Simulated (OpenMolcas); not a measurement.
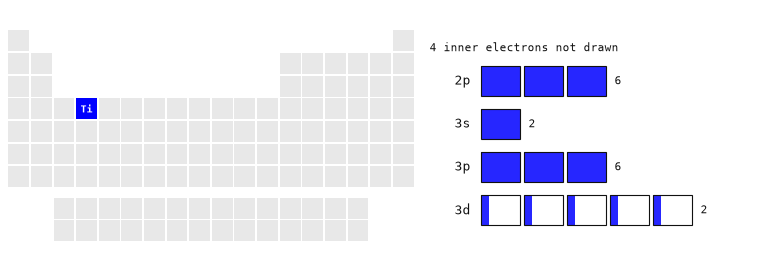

*Left, the place of titanium in the periodic table; right, the outer shells of the leading configuration of the lowest level: a box for each of the 2l + 1 orbitals, shaded by the share of the shell that is filled, with the electron count at the right.*

## Multiconfigurational calculation for Ti²⁺

Ti²⁺, among 6 point charges of −0.5 e at 1.73 Å, octahedron (Oh), whose field is part of the energies. Computed at this level: state-averaged CASSCF, active space 2 electrons in the shell 3d, basis ANO-RCC-VDZP, DKH2 scalar Hamiltonian, spin-orbit coupling by RASSI with atomic mean-field integrals (OpenMolcas).

## Input
```
&GATEWAY
Coord
1

Ti 0.0 0.0 0.0
Basis=ANO-RCC-VDZP
Group=XYZ
NoMove
AngMom=0.0 0.0 0.0
AMFI
XField
3 Angstrom 0
1.730000 0.000000 0.000000 -0.500000
0.000000 1.730000 0.000000 -0.500000
0.000000 0.000000 1.730000 -0.500000
&SEWARD
&RASSCF
FileOrb=start.orb
Symmetry=1
Spin=3
nActEl=2 0 0
Inactive=3 6
Ras2=5 0
CIRoot=10 10 1
SDav=10
CIMx=300
Iter=120 100
PrWF=0.3
OrbListing=Nothing
MaxOrb=0
>>> COPY $Project.JobIph JOB001
&RASSCF
FileOrb=start.orb
Symmetry=1
Spin=1
nActEl=2 0 0
Inactive=3 6
Ras2=5 0
CIRoot=15 15 1
SDav=15
CIMx=300
Iter=120 100
PrWF=0.3
OrbListing=Nothing
MaxOrb=0
>>> COPY $Project.JobIph JOB002
&RASSI
NrOfJobIphs=2 10 15
1 2 3 4 5 6 7 8 9 10
1 2 3 4 5 6 7 8 9 10 11 12 13 14 15
IphNames
JOB001
JOB002
EJob
SpinOrbit
DIPRint=1.0
SOCoupling=1000.0
Subsets=2
Property=9
'ANGMOM' 1 'ANGMOM' 2 'ANGMOM' 3 'MLTPL  1' 1 'MLTPL  1' 2 'MLTPL  1' 3
'AMFI' 1 'AMFI' 2 'AMFI' 3
SOProperty=3
'ANGMOM' 1 'ANGMOM' 2 'ANGMOM' 3
```

The file start.orb holds starting orbitals from an earlier step. A driver script formed the levels outside the program, from RASSI's spin-orbit matrix and the active-space energies, averaged over the components of each term or state.

Launched with:
```bash
OMP_NUM_THREADS=1 MOLCAS_MEM=1689 MOLCAS_PROJECT=a pymolcas a.inp > a.log  # once for each step of the input, in one work folder
```

## The program's output (extracts)
```
--- SEWARD ---
Basis set label: TI.ANO-RCC...5S4P2D1F.

      Electronic valence basis set:
      ------------------
      Associated Effective Charge  22.000000 au
      Associated Actual Charge     22.000000 au
      Nuclear Model: Point charge

      Shell  nPrim  nBasis  Cartesian Spherical Contaminant
         s      21       5        X
         p      15       4        X
         d      10       2                 X
         f       6       1                 X
                  Relativistic Douglas-Kroll-Hess integrals:
                    - DKH order of Hamiltonian: 2
                    - DKH order of Properties : 0
                  Atomic mean-field integrals
--- RASSCF ---
Wave function specifications:
      -----------------------------

      Number of closed shell electrons          18
      Number of electrons in active shells       2
      Max number of holes in RAS1 space          0
      Max nr of electrons in RAS3 space          0
      Number of inactive orbitals                9
      Number of active orbitals                  5
      Number of secondary orbitals              20
      Spin quantum number                      1.0
      State symmetry                             1
Orbital specifications:
      -----------------------

      Symmetry species                           1   2
                                                ag  au
      Frozen orbitals                            0   0
      Inactive orbitals                          3   6
      Active orbitals                            5   0
      RAS1 orbitals                              0   0
      RAS2 orbitals                              5   0
      RAS3 orbitals                              0   0
      Secondary orbitals                         7  13
      Deleted orbitals                           0   0
      Number of basis functions                 15  19
      Number of CSFs                            10
      Number of root(s) required                10
      Iter CI   SX   CI       RASSCF       Energy    max ROT     max BLB   max BLB  Level Ln srch  Step   QN
          iter iter root      energy       change     param      element    value   shift minimum  type update
 Nr of preliminary CI iterations:   1
        1   1    5    0  -853.87190842    0.00E+00  -7.01E-02    4  10 2 -5.25E-02*  0.55   0.00    SX    NO
        2   1    5    0  -853.88170589   -9.80E-03* -1.64E-02    6  12 2  2.80E-02*  0.60   0.00    SX    NO
        3   1    5    0  -853.88252267   -8.17E-04* -8.92E-03    5  11 2  5.39E-03*  0.60   0.00    SX    NO
        4   1    5    0  -853.88266343   -1.41E-04*  3.78E-03    5  11 2  2.84E-03*  0.60   0.00    SX    NO
        5   1    4    0  -853.88269081   -2.74E-05*  3.00E-03    5  11 2  1.12E-03*  0.61   1.80    LS   YES
        6   1    4    0  -853.88269756   -6.75E-06* -6.86E-05    6  12 2 -2.58E-04*  0.61   1.01    QN   YES
        7   1    4    0  -853.88269764   -8.24E-08* -2.71E-05    6   9 2 -9.32E-05   0.61   1.32    QN   YES
        8   1    3    0  -853.88269765   -9.02E-09   4.09E-06    6  16 2  3.99E-06   0.61   1.02    QN   YES
      Convergence after  8 iterations
        9   1    3    0  -853.88269765   -5.75E-11   4.09E-06    6  12 2  1.34E-06   0.61   1.02    QN   YES
      Natural orbitals and occupation numbers for root  1
      sym 1:   0.900839   0.900839   0.099161   0.099161   0.000000
      Natural orbitals and occupation numbers for root  2
      sym 1:   0.900836   0.099164   0.099164   0.900836  -0.000000
      Natural orbitals and occupation numbers for root  3
      sym 1:   0.104227   0.895773  -0.000000   0.895773   0.104227
::    RASSCF root number  1 Total energy:   -853.91645382
::    RASSCF root number  2 Total energy:   -853.91645382
::    RASSCF root number  3 Total energy:   -853.91645382
::    RASSCF root number  4 Total energy:   -853.89555938
::    RASSCF root number  5 Total energy:   -853.89555938
::    RASSCF root number  6 Total energy:   -853.89555938
::    RASSCF root number  7 Total energy:   -853.87029894
::    RASSCF root number  8 Total energy:   -853.84021266
::    RASSCF root number  9 Total energy:   -853.84021266
::    RASSCF root number 10 Total energy:   -853.84021266
--- RASSCF ---
Wave function specifications:
      -----------------------------

      Number of closed shell electrons          18
      Number of electrons in active shells       2
      Max number of holes in RAS1 space          0
      Max nr of electrons in RAS3 space          0
      Number of inactive orbitals                9
      Number of active orbitals                  5
      Number of secondary orbitals              20
      Spin quantum number                      0.0
      State symmetry                             1
Orbital specifications:
      -----------------------

      Symmetry species                           1   2
                                                ag  au
      Frozen orbitals                            0   0
      Inactive orbitals                          3   6
      Active orbitals                            5   0
      RAS1 orbitals                              0   0
      RAS2 orbitals                              5   0
      RAS3 orbitals                              0   0
      Secondary orbitals                         7  13
      Deleted orbitals                           0   0
      Number of basis functions                 15  19
      Number of CSFs                            15
      Number of root(s) required                15
      Iter CI   SX   CI       RASSCF       Energy    max ROT     max BLB   max BLB  Level Ln srch  Step   QN
          iter iter root      energy       change     param      element    value   shift minimum  type update
 Nr of preliminary CI iterations:   1
        1   1    3    0  -853.82591753    0.00E+00   1.59E-02    8  15 1 -7.67E-03*  0.60   0.00    SX    NO
        2   1    5    0  -853.82666222   -7.45E-04*  4.82E-03    6  12 2 -7.97E-03*  0.59   0.00    SX    NO
        3   1    5    0  -853.82678299   -1.21E-04*  2.34E-03    6  12 2 -2.51E-03*  0.59   0.00    SX    NO
        4   1    4    0  -853.82680697   -2.40E-05*  1.01E-03    6  12 2 -1.18E-03*  0.59   0.00    SX    NO
        5   1    4    0  -853.82681184   -4.87E-06*  8.26E-04    6  12 2 -5.00E-04*  0.59   1.82    LS   YES
        6   1    3    0  -853.82681309   -1.25E-06*  1.08E-05    6  12 2  5.46E-05   0.59   1.00    QN   YES
        7   1    3    0  -853.82681309   -3.15E-09   8.24E-06    6   9 2  1.63E-05   0.59   1.36    QN   YES
      Convergence after  7 iterations
        8   1    3    0  -853.82681309   -3.46E-10   8.24E-06    3   9 1 -8.22E-07   0.59   1.36    QN   YES
      Natural orbitals and occupation numbers for root  1
      sym 1:   0.032514   1.085208   0.534366   0.008396   0.339515
      Natural orbitals and occupation numbers for root  2
      sym 1:   0.999175   0.071901   0.001634   0.711254   0.216036
      Natural orbitals and occupation numbers for root  3
      sym 1:   0.621408   0.049897   0.004113   1.050067   0.274515
::    RASSCF root number  1 Total energy:   -853.86383425
::    RASSCF root number  2 Total energy:   -853.86383425
::    RASSCF root number  3 Total energy:   -853.86383425
::    RASSCF root number  4 Total energy:   -853.86116216
::    RASSCF root number  5 Total energy:   -853.86116216
::    RASSCF root number  6 Total energy:   -853.82938777
::    RASSCF root number  7 Total energy:   -853.82938777
::    RASSCF root number  8 Total energy:   -853.82938777
::    RASSCF root number  9 Total energy:   -853.82167584
::    RASSCF root number 10 Total energy:   -853.82002803
::    RASSCF root number 11 Total energy:   -853.82002803
::    RASSCF root number 12 Total energy:   -853.82002803
::    RASSCF root number 13 Total energy:   -853.80473347
::    RASSCF root number 14 Total energy:   -853.80473347
::    RASSCF root number 15 Total energy:   -853.70897907
--- RASSI ---
SPIN-FREE ENERGIES:
  (Shifted by EMIN (a.u.) =       -853.9164538248)

 SF State       Relative EMIN(au)   Rel lowest level(eV)    D:o, cm**(-1)      L_eff

     1             0.0000000000        0.0000000000              0.0000         3.0
     2             0.0000000000        0.0000000000              0.0000         3.0
     3             0.0000000000        0.0000000000              0.0000         3.0
     4             0.0208944488        0.5685669161           4585.8014         3.0
     5             0.0208944488        0.5685669161           4585.8014         3.0
     6             0.0208944488        0.5685669161           4585.8014         3.0
     7             0.0461548879        1.2559384813          10129.8270         3.0
    11             0.0526195727        1.4318515171          11548.6613         2.4
    12             0.0526195727        1.4318515171          11548.6613         2.4
    13             0.0526195727        1.4318515171          11548.6613         2.4
    14             0.0552916666        1.5045628958          12135.1181         2.8
    15             0.0552916666        1.5045628958          12135.1181         2.8
    10             0.0762411613        2.0746276872          16733.0008         1.1
     8             0.0762411613        2.0746276872          16733.0008         1.1
     9             0.0762411613        2.0746276872          16733.0008         1.1
    16             0.0870660510        2.3691879436          19108.7895         3.7
    17             0.0870660510        2.3691879436          19108.7895         3.7
    18             0.0870660510        2.3691879436          19108.7895         3.7
    19             0.0947779848        2.5790403514          20801.3633         3.8
    20             0.0964257966        2.6238795964          21163.0162         4.0
    21             0.0964257966        2.6238795964          21163.0162         4.0
    22             0.0964257966        2.6238795964          21163.0162         4.0
    23             0.1117203541        3.0400657072          24519.7835         3.4
    24             0.1117203541        3.0400657072          24519.7835         3.4
    25             0.2074747533        5.6456756480          45535.4450         0.8
     Dipole printing threshold changed to   1.00000000E+00
Eigenvalues of complex Hamiltonian:
   -----------------------------------
  (Shifted by EMIN (a.u.) =       -853.9164538248)

 SO State       Relative EMIN(au)   Rel lowest level(eV)    D:o, cm**(-1)     J-value

     1            -0.0004501355        0.0000000000              0.0000         2.3
     2            -0.0004501355        0.0000000000              0.0000         2.1
     3            -0.0004210203        0.0007922653              6.3901         2.3
     4            -0.0004210203        0.0007922653              6.3901         2.3
     5            -0.0004210203        0.0007922653              6.3901         2.1
     6             0.0003854058        0.0227362375            183.3801         3.1
     7             0.0003854058        0.0227362375            183.3801         3.1
     8             0.0003854058        0.0227362375            183.3801         2.2
     9             0.0007992922        0.0339986580            274.2177         3.1
    10             0.0206237585        0.5734498686           4625.1851         2.4
    11             0.0207324092        0.5764064041           4649.0312         2.5
    12             0.0207324092        0.5764064041           4649.0312         2.4
    13             0.0207324092        0.5764064041           4649.0312         2.4
    14             0.0210423557        0.5848404802           4717.0566         2.8
    15             0.0210423557        0.5848404802           4717.0566         2.5
    16             0.0210423557        0.5848404802           4717.0566         2.8
    17             0.0210650388        0.5854577164           4722.0349         2.7
    18             0.0210650388        0.5854577164           4722.0349         2.9
    19             0.0461670563        1.2685184101          10231.2910         2.6
    20             0.0461670563        1.2685184101          10231.2910         2.8
    21             0.0461670563        1.2685184101          10231.2910         2.6
    22             0.0526264341        1.4442870368          11648.9606         2.0
    23             0.0526264341        1.4442870368          11648.9606         1.8
    24             0.0526264341        1.4442870368          11648.9606         1.9
    25             0.0552727568        1.5162971457          12229.7613         2.3
    26             0.0552727568        1.5162971457          12229.7613         2.1
    27             0.0756923537        2.0719426828          16711.3447         0.2
    28             0.0759750453        2.0796351144          16773.3884         1.0
    29             0.0759750453        2.0796351144          16773.3884         0.7
    30             0.0759750453        2.0796351144          16773.3884         0.7
    31             0.0765191551        2.0944410956          16892.8067         1.0
    32             0.0765191551        2.0944410956          16892.8067         1.8
    33             0.0765191551        2.0944410956          16892.8067         1.8
    34             0.0765284263        2.0946933780          16894.8415         1.2
    35             0.0765284263        2.0946933780          16894.8415         1.9
    36             0.0870813970        2.3818543380          19210.9508         3.1
    37             0.0870813970        2.3818543380          19210.9508         2.9
    38             0.0870813970        2.3818543380          19210.9508         2.8
    39             0.0947851042        2.5914828915          20901.7191         3.1
    40             0.0964292900        2.6362234671          21262.5762         3.8
    41             0.0964292900        2.6362234671          21262.5762         3.1
Weights of the five most important spin-orbit-free states for each spin-orbit state.

 SO State  Total energy (au)           Spin-free states, spin, and weights
 -------------------------------------------------------------------------------------------------------
    1        -0.000450       3 1.0  0.6653    2 1.0  0.1663    1 1.0  0.1663    5 1.0  0.0009    6 1.0  0.0009
    2        -0.000450       1 1.0  0.4990    2 1.0  0.4990    4 1.0  0.0013    6 1.0  0.0003    5 1.0  0.0003
    3        -0.000421       1 1.0  0.4962    3 1.0  0.4911    2 1.0  0.0120    4 1.0  0.0003    6 1.0  0.0002
    4        -0.000421       3 1.0  0.4996    2 1.0  0.4960    1 1.0  0.0036    4 1.0  0.0003    5 1.0  0.0002
    5        -0.000421       1 1.0  0.4994    2 1.0  0.4912    3 1.0  0.0086    6 1.0  0.0003    5 1.0  0.0003
    6         0.000385       3 1.0  0.4996    2 1.0  0.2921    1 1.0  0.2076    4 1.0  0.0003    5 1.0  0.0002
    7         0.000385       3 1.0  0.4996    1 1.0  0.2921    2 1.0  0.2076    4 1.0  0.0003    6 1.0  0.0002
    8         0.000385       2 1.0  0.4996    1 1.0  0.4996    5 1.0  0.0003    6 1.0  0.0003   20 0.0  0.0000
    9         0.000799       2 1.0  0.3333    1 1.0  0.3333    3 1.0  0.3333   19 0.0  0.0000    9 1.0  0.0000
   10         0.020624       4 1.0  0.3333    6 1.0  0.3333    5 1.0  0.3333    3 1.0  0.0000    7 1.0  0.0000
   11         0.020732       6 1.0  0.4979    5 1.0  0.4978    4 1.0  0.0021    7 1.0  0.0010    2 1.0  0.0003
   12         0.020732       4 1.0  0.4980    6 1.0  0.2917    5 1.0  0.2082    7 1.0  0.0010    3 1.0  0.0003
```

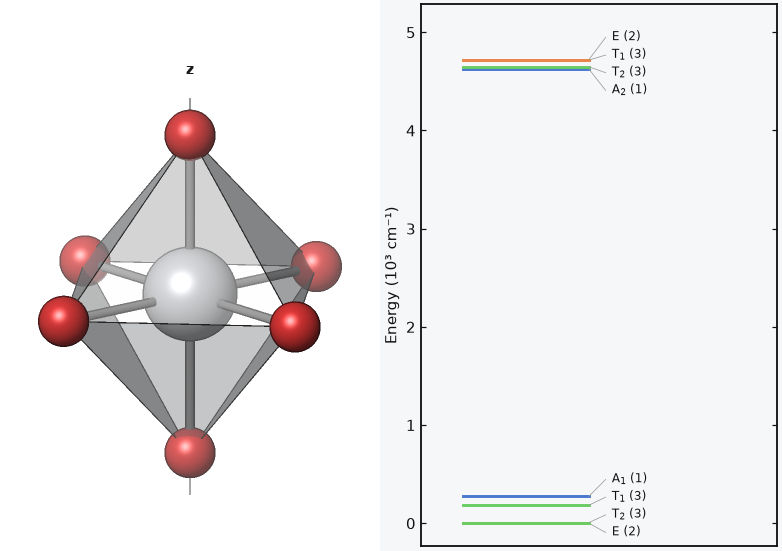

*Ti²⁺ (3d²) among 6 point charges of −0.5 e at 1.73 Å, arranged as: octahedron (Oh), with its levels. Labels give the representation in O, Td, D4 or D3 as the site allows (double group for half-integer spin) where it could be assigned and, in brackets, the degeneracy; spin-free states, where drawn, share the zero of the spin-orbit levels.*

The ground level is E, doubly degenerate, 100 % from states of spin multiplicity 3. Its principal g values are all close to zero. The next level lies at 6.4 cm⁻¹ (T₂).

## Summary

- outcome: converged
- energy of the lowest spin-free term: −853.91645 hartree
- energy of the lowest spin-orbit level: −853.91690 hartree
- largest spread among components of a term: 0.0 cm⁻¹
- hardware: 1 CPU thread, shared host
- wall time: 4.5 s

## Remarks

Without dynamic correlation the splittings between terms come out too large, often by 20 to 50 %. Caveats: point charges lack covalency, field too small at true ligand charges.
